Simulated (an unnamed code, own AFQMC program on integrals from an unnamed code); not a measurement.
# SiHCl2 (doublet): AFQMC on the coupled-cluster ladder as a fragment species, def2-TZVP

How near does AFQMC come to the top of the ladder for SiHCl2 (doublet)?

Program: unnamed code, Gaussian basis, and an in-house AFQMC program on its integrals; all values are calculated. Level of theory: def2-TZVP, frozen cores. These are calculated values, not measurements.

To be run: PBE (unrestricted); CCSD(T) on UHF; CCSD(T) on UHF; r2SCAN (unrestricted); CCSD(T) on UHF; PBE0 (unrestricted); B3LYP (unrestricted); wB97M-V (unrestricted); B2PLYP (unrestricted); Phaseless AFQMC, CISD trial on UHF.

2 further runs of the same task are left out: 2 that didn't finish.

## 1. What is computed

The geometry is a PBE0/def2-SVP stationary point (not a proven minimum).

4 atoms, charge 0, spin multiplicity 2.

Atoms are counted from 1 here; the program's logs count them from 0.

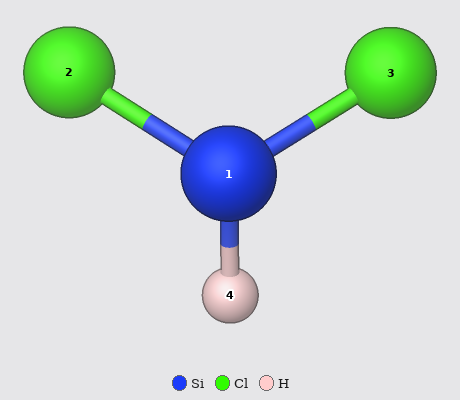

The structure; silicon blue, chlorine green, hydrogen pink; atoms are numbered from 1 in the order of the file.

## 2. PBE (unrestricted)

The input, in.yaml:

```yaml
crystal:
  periodic: [false, false, false]
  atoms:
    - {symbol: Si, position_ang: [-0.053100, -0.017746, 0.077904]}
    - {symbol: Cl, position_ang: [0.020800, 1.967627, -0.481436]}
    - {symbol: Cl, position_ang: [-0.482855, -1.202853, -1.556374]}
    - {symbol: H, position_ang: [-1.158405, -0.179938, 1.074177]}
basis:
  gaussian: {orbitals: def2-TZVP}
magnetization: {spin_polarized: true, initial_magnetization: 1}
hamiltonian: {xc: {name: PBE}}
output: {orbitals: {seedname: orbitals}}
```

Command:

```
> dft run in.yaml --threads 1 --pin off --events-out ev --progress --plain --max-ram 5632MiB --backend cpu
```

Output:

```text
Functional definition: PBE
  name "PBE"
  cite "Perdew, Burke & Ernzerhof, Phys. Rev. Lett. 77, 3865 (1996) doi:10.1103/PhysRevLett.77.3865"
  parent pbe
  parameter kappa = 0.804
  parameter beta = 0.06672455060314922
  exchange = pbe_x(kappa = kappa, mu = beta*pi^2/3)
  correlation = pbe_c(beta = beta)
808 factors; their error is unknown
mean field evaluation 1: about -32926.4759 eV, gradient 1.2e1 eV
mean field evaluation 2: about -32926.6250 eV, gradient 1.2e1 eV
mean field evaluation 4: about -32927.3273 eV, gradient 9.2e-1 eV
mean field evaluation 8: about -32927.3235 eV, gradient 2.5e-2 eV
mean field evaluation 16: about -32927.3235 eV, gradient 2.4e-5 eV
mean field -32927.32354309 eV, -1210.0568212671 hartree, gradient 2.4e-5 eV, S^2 0.751972; 0 other end points of the search recorded, 0 dependent functions left out
reference -32927.32357840 eV, -1210.0568225646 hartree; 25, 24 occupied and 92, 93 virtual orbitals, 808 factors
Total energy: -32927.32357840 eV, -1210.0568225646 hartree
```

It took 2 s on 1 thread of AMD EPYC 7R13 (Zen 3), shared host; peak memory 3.7 GiB.

From the report: ⟨S²⟩ of the determinant 0.752 (pure doublet: 0.75).

## 3. CCSD(T) on UHF

Changes to in.yaml since step 2:

```diff
@@ -10,3 +10,2 @@
 magnetization: {spin_polarized: true, initial_magnetization: 1}
-hamiltonian: {xc: {name: PBE}}
-output: {orbitals: {seedname: orbitals}}
+correlation: {method: ccsd_t, electrons: outside_noble_gas, hamiltonian_folder: ham}
```

Command:

```
> dft run in.yaml --threads 1 --pin off --events-out ev --progress --plain --max-ram 16896MiB --backend cuda --devices 0, --max-vram 18GiB
```

Output:

```text
Functional definition: HF
  name "HF"
  cite "Fock, Z. Phys. 61, 126 (1930) doi:10.1007/BF01340294"
  parent pbe
  exchange = exact_x
  correlation = 0
698 factors; integrals over basis functions are off by at most 1.0e-3 eV
mean field evaluation 1: about -32886.7599 eV, gradient 1.2e1 eV
mean field evaluation 2: about -32886.7750 eV, gradient 1.2e1 eV
mean field evaluation 4: about -32888.0134 eV, gradient 2.0e0 eV
mean field evaluation 8: about -32888.0833 eV, gradient 1.8e-3 eV
mean field evaluation 16: about -32887.9876 eV, gradient 1.9e0 eV
mean field -32888.08331573 eV, -1208.6147695096 hartree, gradient 3.0e-6 eV, S^2 0.755292; 0 other end points of the search recorded, 0 dependent functions left out
15 core orbitals not correlated: weight in the atoms' cores, before any rotation towards them, 1.000 or more for the frozen orbitals, at most 0.000 for the correlated occupied ones
reference -32888.08331573 eV, -1208.6147695096 hartree; 10, 9 occupied and 92, 93 virtual orbitals, 698 factors
second order -12.59173911 eV of doubles, -0.00000000 eV of singles
cycle   1  -13.41613296 eV  change   -8.2e-1 eV  update   7.4e-2
cycle   2  -13.73752017 eV  change   -3.2e-1 eV  update   2.4e-2
cycle   3  -13.79378232 eV  change   -5.6e-2 eV  update   1.2e-2
cycle   4  -13.78689474 eV  change    6.9e-3 eV  update   4.5e-3
cycle   5  -13.78659474 eV  change    3.0e-4 eV  update   1.9e-3
cycle   6  -13.78698287 eV  change   -3.9e-4 eV  update   7.3e-4
cycle   7  -13.78712045 eV  change   -1.4e-4 eV  update   2.7e-4
cycle   8  -13.78719698 eV  change   -7.7e-5 eV  update   9.1e-5
cycle   9  -13.78718142 eV  change    1.6e-5 eV  update   3.8e-5
cycle  10  -13.78717073 eV  change    1.1e-5 eV  update   1.5e-5
perturbative correction -0.59537761 eV, -0.0218797237 hartree
Total energy: -32902.46586407 eV, -1209.1433184123 hartree
```

It took 2.8 s on 1 × NVIDIA H100 80GB HBM3 with 1 thread of AMD EPYC 7R13 (Zen 3), shared host; peak host memory 3.7 GiB.

From the report: ⟨S²⟩ of the determinant 0.755 (pure doublet: 0.75); correlation -14.3825 eV; T1 0.013; largest double amplitude 0.02.

This run also writes the integrals to the folder ham.

## 4. CCSD(T) on UHF

Changes to in.yaml since step 3:

```diff
@@ -8,4 +8,4 @@
 basis:
-  gaussian: {orbitals: def2-TZVP}
+  gaussian: {orbitals: def2-TZVPP}
 magnetization: {spin_polarized: true, initial_magnetization: 1}
-correlation: {method: ccsd_t, electrons: outside_noble_gas, hamiltonian_folder: ham}
+correlation: {method: ccsd_t, electrons: outside_noble_gas}
```

Same command.

Output:

```text
Functional definition: HF
  name "HF"
  cite "Fock, Z. Phys. 61, 126 (1930) doi:10.1007/BF01340294"
  parent pbe
  exchange = exact_x
  correlation = 0
825 factors; integrals over basis functions are off by at most 6.4e-4 eV
mean field evaluation 1: about -32886.7836 eV, gradient 1.2e1 eV
mean field evaluation 2: about -32886.7900 eV, gradient 1.2e1 eV
mean field evaluation 4: about -32888.0258 eV, gradient 2.0e0 eV
mean field evaluation 8: about -32888.0956 eV, gradient 2.2e-3 eV
mean field evaluation 16: about -32888.0862 eV, gradient 2.4e-1 eV
mean field -32888.09564792 eV, -1208.6152227093 hartree, gradient 6.1e-6 eV, S^2 0.755411; 0 other end points of the search recorded, 0 dependent functions left out
15 core orbitals not correlated: weight in the atoms' cores, before any rotation towards them, 1.000 or more for the frozen orbitals, at most 0.000 for the correlated occupied ones
reference -32888.09564792 eV, -1208.6152227093 hartree; 10, 9 occupied and 115, 116 virtual orbitals, 825 factors
second order -12.88861760 eV of doubles, -0.00000000 eV of singles
cycle   1  -13.66443043 eV  change   -7.8e-1 eV  update   7.4e-2
cycle   2  -13.98539866 eV  change   -3.2e-1 eV  update   2.3e-2
cycle   3  -14.04245315 eV  change   -5.7e-2 eV  update   1.2e-2
cycle   4  -14.03519186 eV  change    7.3e-3 eV  update   4.5e-3
cycle   5  -14.03499781 eV  change    1.9e-4 eV  update   1.9e-3
cycle   6  -14.03540697 eV  change   -4.1e-4 eV  update   7.3e-4
cycle   7  -14.03551978 eV  change   -1.1e-4 eV  update   2.7e-4
cycle   8  -14.03560232 eV  change   -8.3e-5 eV  update   9.2e-5
cycle   9  -14.03558950 eV  change    1.3e-5 eV  update   3.7e-5
cycle  10  -14.03557728 eV  change    1.2e-5 eV  update   1.5e-5
perturbative correction -0.60642021 eV, -0.0222855318 hartree
Total energy: -32902.73764542 eV, -1209.1533061926 hartree
```

Wall time 2.6 s (1 × NVIDIA H100 80GB HBM3 with 1 thread of AMD EPYC 7R13 (Zen 3), shared host); peak host memory 3.7 GiB.

From the report: ⟨S²⟩ of the determinant 0.755 (pure doublet: 0.75); correlation -14.6420 eV; T1 0.013; largest double amplitude 0.02.

## 5. r2SCAN (unrestricted)

Changes to in.yaml since step 4:

```diff
@@ -8,4 +8,4 @@
 basis:
-  gaussian: {orbitals: def2-TZVPP}
+  gaussian: {orbitals: def2-TZVP}
 magnetization: {spin_polarized: true, initial_magnetization: 1}
-correlation: {method: ccsd_t, electrons: outside_noble_gas}
+hamiltonian: {xc: {name: r2SCAN}}
```

Command:

```
> dft run in.yaml --threads 1 --pin off --events-out ev --progress --plain --max-ram 5632MiB --backend cpu
```

Output:

```text
Functional definition: r2SCAN
  name "r2SCAN"
  cite "Furness, Kaplan, Ning, Perdew & Sun, J. Phys. Chem. Lett. 11, 8208 (2020) doi:10.1021/acs.jpclett.0c02405"
  cite "Furness, Kaplan, Ning, Perdew & Sun, J. Phys. Chem. Lett. 11, 9248 (2020) doi:10.1021/acs.jpclett.0c03077"
  parent r2scan
  parameter k0 = 0.174
  parameter k1 = 0.065
  parameter a1 = 4.9479
  exchange = r2scan_x(k0 = k0, k1 = k1, a1 = a1)
  correlation = r2scan_c
808 factors; their error is unknown
mean field evaluation 1: about -32938.6721 eV, gradient 1.1e1 eV
mean field evaluation 2: about -32938.9617 eV, gradient 9.1e0 eV
mean field evaluation 4: about -32939.3209 eV, gradient 7.8e-1 eV
mean field evaluation 8: about -32939.3140 eV, gradient 2.5e-2 eV
mean field -32939.31405104 eV, -1210.4974643069 hartree, gradient 7.1e-5 eV, S^2 0.753399; 0 other end points of the search recorded, 0 dependent functions left out
reference -32939.31406194 eV, -1210.4974647074 hartree; 25, 24 occupied and 92, 93 virtual orbitals, 808 factors
Total energy: -32939.31406194 eV, -1210.4974647074 hartree
```

Run time: 6 s. Hardware: 1 thread of AMD EPYC 7R13 (Zen 3), shared host; peak memory 3.7 GiB.

From the report: ⟨S²⟩ of the determinant 0.753 (pure doublet: 0.75).

## 6. CCSD(T) on UHF

Changes to in.yaml since step 5:

```diff
@@ -8,4 +8,4 @@
 basis:
-  gaussian: {orbitals: def2-TZVP}
+  gaussian: {orbitals: "def2-QZVPP.json"}
 magnetization: {spin_polarized: true, initial_magnetization: 1}
-hamiltonian: {xc: {name: r2SCAN}}
+correlation: {method: ccsd_t, electrons: outside_noble_gas}
```

Command:

```
> dft run in.yaml --threads 1 --pin off --events-out ev --progress --plain --max-ram 16896MiB --backend cuda --devices 0, --max-vram 18GiB
```

Output:

```text
Functional definition: HF
  name "HF"
  cite "Fock, Z. Phys. 61, 126 (1930) doi:10.1007/BF01340294"
  parent pbe
  exchange = exact_x
  correlation = 0
1414 factors; integrals over basis functions are off by at most 6.4e-4 eV
mean field evaluation 1: about -32887.7326 eV, gradient 1.2e1 eV
mean field evaluation 2: about -32887.7373 eV, gradient 1.2e1 eV
mean field evaluation 4: about -32888.9645 eV, gradient 2.1e0 eV
mean field evaluation 8: about -32889.0376 eV, gradient 2.6e-3 eV
mean field evaluation 16: about -32888.9587 eV, gradient 2.1e0 eV
mean field -32889.03759474 eV, -1208.6498386163 hartree, gradient 3.0e-6 eV, S^2 0.755558; 0 other end points of the search recorded, 0 dependent functions left out
15 core orbitals not correlated: weight in the atoms' cores, before any rotation towards them, 1.000 or more for the frozen orbitals, at most 0.000 for the correlated occupied ones
reference -32889.03759474 eV, -1208.6498386163 hartree; 10, 9 occupied and 215, 216 virtual orbitals, 1414 factors
second order -14.19517158 eV of doubles, -0.00000000 eV of singles
cycle   1  -14.86484006 eV  change   -6.7e-1 eV  update   7.5e-2
cycle   2  -15.19105845 eV  change   -3.3e-1 eV  update   2.3e-2
cycle   3  -15.25362978 eV  change   -6.3e-2 eV  update   1.2e-2
cycle   4  -15.24562466 eV  change    8.0e-3 eV  update   4.5e-3
cycle   5  -15.24524594 eV  change    3.8e-4 eV  update   2.0e-3
cycle   6  -15.24561793 eV  change   -3.7e-4 eV  update   7.6e-4
cycle   7  -15.24570430 eV  change   -8.6e-5 eV  update   2.8e-4
cycle   8  -15.24582966 eV  change   -1.3e-4 eV  update   1.0e-4
cycle   9  -15.24582087 eV  change    8.8e-6 eV  update   4.0e-5
cycle  10  -15.24579831 eV  change    2.3e-5 eV  update   1.6e-5
perturbative correction -0.72421120 eV, -0.0266142708 hartree
Total energy: -32905.00760425 eV, -1209.2367256409 hartree
```

Run time: 4 s. Hardware: 1 × NVIDIA H100 80GB HBM3 with 1 thread of AMD EPYC 7R13 (Zen 3), shared host; peak host memory 3.7 GiB.

From the report: ⟨S²⟩ of the determinant 0.756 (pure doublet: 0.75); correlation -15.9700 eV; T1 0.012; largest double amplitude 0.02.

(Part 1 of 2 ends here.)
